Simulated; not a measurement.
# Atoms in In₄Se₃

In₄Se₃ (space group Pnnm, No. 58); a = 12.479 Å, b = 15.611 Å and c = 4.110 Å. The picture shows the structure after relaxing cell and atoms with r²SCAN.

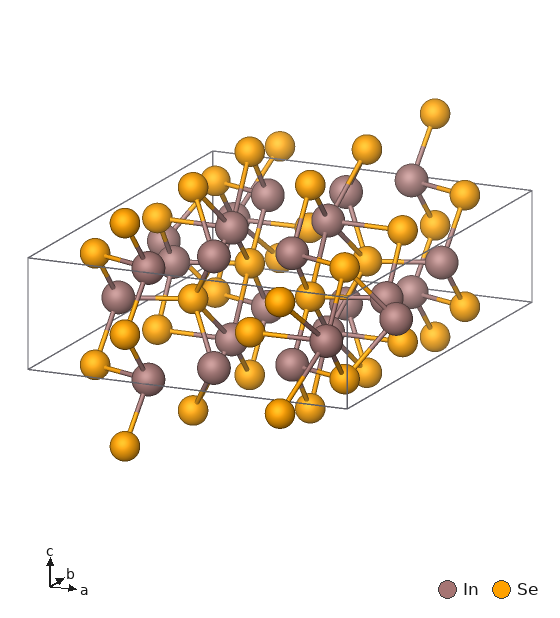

Thin lines mark the conventional cell. Atoms beyond the cell are drawn where they complete the neighbours of those inside.

Of the 16 In atoms in the cell, 4 have five Se neighbours, three at 2.95–3.19 Å and two at 3.45 Å. 8 have three Se neighbours, 2.65–2.72 Å away. The other 4 have two Se neighbours, 2.81 Å away. The bonds drawn link the atoms into layers; none run from one layer to the next.

The conventional cell holds 4 formula units in 800.6 Å³, which makes a density of 5.78 g/cm³.

Measured cost: 19 min on 4 threads of Arm Neoverse N1, shared host (cell relaxation, r2SCAN, In4Se3, 28 atoms, k-mesh 3×3×9, cutoff 500 eV).
